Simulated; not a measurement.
# Bands, cutoff and cost in G0W0 for CaH2O2 (Portlandite), part 2 of 2

Wanted: a G0W0 gap for CaH2O2 (Portlandite) that is converged in bands and cutoff, or an estimate of the limit.

G0W0 on PBEsol, plane waves, PAW. Known limits of the many-body steps: not at the basis limit; coarse k mesh.

So far. Step 4 (351 empty bands, screening to 200 eV): Against the run with 6×6×4 mesh, 163 empty bands, screening to 120 eV, the gap moves by +0.17 eV. Step 5 (Changing the k mesh: 6×6×2 mesh, 163 empty bands …): Against the run with 6×6×4 mesh, 163 empty bands, screening to 120 eV, the gap moves by −0.012 eV.

## Step 6: Changing the frequency model: 6×6×4 mesh, 163 empty bands, screening to 120 eV, plasmon pole

A plasmon pole stands in for the full frequency dependence of the screening; this run shows what that costs in accuracy.

input.yaml

```yaml
crystal:
  lattice:
    - [3.589, 0.0, 0.0]
    - [-1.7945, 3.1081651742, 0.0]
    - [0.0, 0.0, 4.911]
  atoms:
    - { symbol: Ca, position: [0.0, 0.0, 0.0] }
    - { symbol: H, position: [0.3333333333, 0.6666666667, 0.5697504016] }
    - { symbol: H, position: [0.6666666667, 0.3333333333, 0.4302495984] }
    - { symbol: O, position: [0.3333333333, 0.6666666667, 0.7682643583] }
    - { symbol: O, position: [0.6666666667, 0.3333333333, 0.2317356417] }
kpoints:
  mp_grid: { grid: [6, 6, 4] }
hamiltonian:
  xc: pbesol
scf:
  occupations: { method: fixed }
gw:
  n_empty_bands: 163
  ecut_chi: 120
  qp_bands: [v2, c2]
  qp_kpoints: band_edges
  screening: { model: godby_needs }
```

On the command line:

```
$ dft run input.yaml --threads 3 --pin off --max-ram 92160MiB --backend cuda --events-out ev --progress --plain --runs-dir out --devices 1 --max-vram 13GiB
```

Numbers of over 12 decimals in the logs are rounded to 6 here.

The program printed:

```text
GPUs: using 1 of 1 available (devices: 1).
[...]
GPU FFT provider: cuFFT
GPU libraries: cuBLAS 13.8.2, cuFFT 12.4.0, cuSOLVER 12.3.4
Crystal: 5 atoms, lattice volume = 54.783 Å³
Basis set: ecut = 420 eV, 1055 PW (Γ)
Bands: 17, of which v1, the nominal top of the filled ones, is band 12 counted from 1 (11 counted from 0)
Symmetry: 12 space group operations
[...]
k-points: 24 of 144
[...]
1    14     10.1415    -6.5831    -4.4570   -13.2978  0.8522    12.4272    12.3991  root
[...]
22    11      1.6215   -24.2683     4.3471   -18.2646  0.7963    -0.0547    -0.0350  root
    22    12      2.3638   -25.5060     4.4551   -19.4765  0.7948     0.7718     0.7894  root
    22    13     10.0368    -6.5703    -4.1969   -12.8303  0.8516    12.1244    12.0999  root
    22    14     10.1842    -7.9052    -4.1682   -14.1874  0.8452    12.3216    12.2982  root
[key lines of the parts left out:]
SCF converged after 7 iterations
Free energy (F): -2951.254972 eV
Fermi energy:    2.783506 eV
```

Wall time 33 s (1 × NVIDIA H100 80GB HBM3 (shared by 6 runs) with 3 threads of AMD EPYC 7R13 (Zen 3), shared host); peak memory 1.4 GiB.

Numbers from this step:

| Item | Value |
| --- | --- |
| bands summed | 175 |
| plasmon-pole fit frequency | 24.58 eV |
| RPA ε∞ on this mesh (eigenvalues) | 2.467, 2.665, 2.665 |
| plane waves in the screening matrix | 183 |
| G0W0 gap on the mesh | 6.528 eV |
| k of the valence top | 0, 0, 0 |
| k of the conduction bottom | 0, 0, 0 |
| starting gap on the mesh | 4.027 eV |
| least direct G0W0 gap on the computed points | 6.528 eV |

Against the run with 6×6×4 mesh, 163 empty bands, screening to 120 eV, the gap moves by +0.003 eV.

## Step 7: Changing the files: 6×6×4 mesh, 163 empty bands, screening to 120 eV, hard PAW files

Other atomic data (hard PAW) test the pseudisation: the cutoff goes from 420 to 930 eV, with the same valence electrons.

input.yaml, as its differences from that of step 6:

```diff
@@ -15,2 +15,3 @@
   xc: pbesol
+  pseudopotentials: { kind: paw, source: dft }
 scf:
@@ -22,2 +23,2 @@
   qp_kpoints: band_edges
-  screening: { model: godby_needs }
+  screening: { model: contour_deformation }
```

The program printed:

```text
GPUs: using 1 of 1 available (devices: 1).
[...]
GPU FFT provider: cuFFT
GPU libraries: cuBLAS 13.8.2, cuFFT 12.4.0, cuSOLVER 12.3.4
Crystal: 5 atoms, lattice volume = 54.783 Å³
Basis set: ecut = 930 eV, 3523 PW (Γ)
Bands: 17, of which v1, the nominal top of the filled ones, is band 12 counted from 1 (11 counted from 0)
Symmetry: 12 space group operations
[...]
k-points: 24 of 144
[...]
1    14     10.1446    -6.5793    -4.6553   -13.2917  0.8303    12.2566    12.2018  root
[...]
22    11      1.6248   -24.2688     4.3854   -18.2636  0.7671    -0.0398     0.0050  root
    22    12      2.3679   -25.5063     4.4601   -19.4748  0.7697     0.7586     0.7965  root
    22    13     10.0398    -6.5655    -4.3762   -12.8222  0.8293    11.9662    11.9203  root
    22    14     10.1869    -7.9003    -4.3359   -14.1813  0.8243    12.1795    12.1319  root
[key lines of the parts left out:]
SCF converged after 8 iterations
Free energy (F): -2951.271789 eV
Fermi energy:    2.786490 eV
```

Wall time 51 s (1 × NVIDIA H100 80GB HBM3 (shared by 6 runs) with 3 threads); peak memory 1.4 GiB; 90 s of CPU time.

This step gave:

```yaml
bands_summed: 175
rpa_eps_infinity_on_this_mesh_eigenvalues: 2.466, 2.665, 2.665
plane_waves_in_the_screening_matrix: 183
g0w0_gap_on_the_mesh: 6.535 eV
k_of_the_valence_top: 0, 0, 0
k_of_the_conduction_bottom: 0, 0, 0
starting_gap_on_the_mesh: 4.030 eV
least_direct_g0w0_gap_on_the_computed_points: 6.535 eV
```

Against the run with 6×6×4 mesh, 163 empty bands, screening to 120 eV, the gap moves by +0.009 eV.

## Step 8: Side by side

Times are wall times on 1 × NVIDIA H100 80GB HBM3 (shared by 6 runs) with 3 threads of AMD EPYC 7R13 (Zen 3), shared host, good to a factor of about two.

| mesh | files | frequency | bands summed | cutoff (eV) | start (eV) | G0W0 (eV) | time | host memory (GiB) |
| --- | --- | --- | --- | --- | --- | --- | --- | --- |
| 6×6×4 | default PAW | contour deformation | 69 | 60 | 4.027 | 6.343 | 18 s | 1.0 |
| 6×6×4 | default PAW | contour deformation | 175 | 120 | 4.027 | 6.525 | 37 s | 1.2 |
| 6×6×4 | default PAW | contour deformation | 363 | 200 | 4.027 | 6.698 | 59 s | 1.7 |
| 6×6×2 | default PAW | contour deformation | 175 | 120 | 4.028 | 6.513 | 16 s | 1.1 |
| 6×6×4 | default PAW | plasmon pole | 175 | 120 | 4.027 | 6.528 | 33 s | 1.4 |
| 6×6×4 | hard PAW | contour deformation | 175 | 120 | 4.030 | 6.535 | 51 s | 1.4 |

How the two edges are built up, in eV (the quasiparticle level is the starting level plus Σx plus Σc less Vxc):

| run | edge | start | Σx | Σc | Vxc | Z | QP |
| --- | --- | --- | --- | --- | --- | --- | --- |
| 69 bands | valence top | 2.78 | -26.14 | 4.69 | -20.23 | 0.78 | 1.57 |
| 69 bands | conduction bottom | 6.81 | -6.17 | -3.31 | -10.58 | 0.85 | 7.91 |
| 175 bands | valence top | 2.78 | -26.14 | 4.44 | -20.23 | 0.77 | 1.32 |
| 175 bands | conduction bottom | 6.81 | -6.17 | -3.37 | -10.58 | 0.85 | 7.84 |
| 363 bands | valence top | 2.78 | -26.14 | 4.21 | -20.23 | 0.77 | 1.09 |
| 363 bands | conduction bottom | 6.81 | -6.17 | -3.43 | -10.58 | 0.85 | 7.79 |

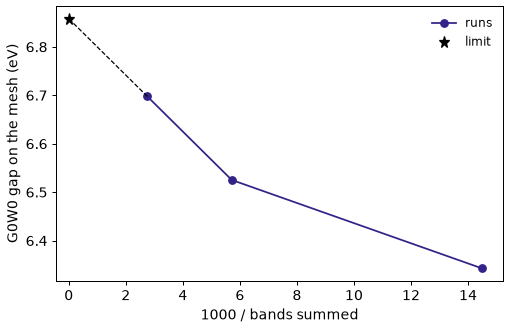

The gap against one over the number of bands; the dashed line carries the two highest rungs to the limit.

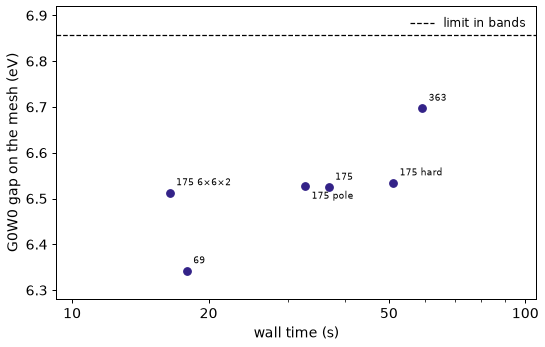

Result against wall time.

## Step 9: Outcome

```json
{
 "69 bands, 60 eV": "6.343 eV",
 "175 bands, 120 eV": "6.525 eV",
 "363 bands, 200 eV": "6.698 eV",
 "estimated limit in bands and cutoff": "6.86 eV",
 "mesh and start": "6×6×4, PBEsol"
}
```

In words: A line in one over the bands through the two highest rungs gives 6.86 eV, +0.16 eV from the top rung; the pair below gives 6.64 eV, so the estimate is still climbing. The rungs stand 0.52 eV (69 bands), 0.33 eV (175 bands) and 0.16 eV (363 bands) from it. From 69 to 363 bands the gap moves by +0.35 eV while the time grows 3.3-fold. Σc changes by −0.48 eV at the valence top and −0.12 eV at the conduction bottom, so the valence edge carries most of the change. On the 6×6×2 mesh in place of 6×6×4 the gap differs by −0.01 eV, of which +0.0001 eV is already in the start. The plasmon-pole model gives +0.003 eV against contour deformation, 0 % of the correction. Hard PAW files move the gap by +0.01 eV at equal bands and cutoff, +0.003 eV of it in the start.

[Paths, hosts, dates, memory and timing lines, banners, echoed tables and standing remarks are left out of the program output.]

[Logs are printed without paths, hosts, clocks, repeated set-up lines and the standing remarks that a program may print on its own settings, such as how far it seeks lower states.]

[Runs of the session that timed out or met a known fault of the program may be left out.]

[Cells called generated may have been cut or substituted from an entry of the Crystallography Open Database or the Materials Project.]

[Hosts, paths, dates, database ids (printed as entryN), source tags and the programs' standing remarks are cut or masked in the printed files.]
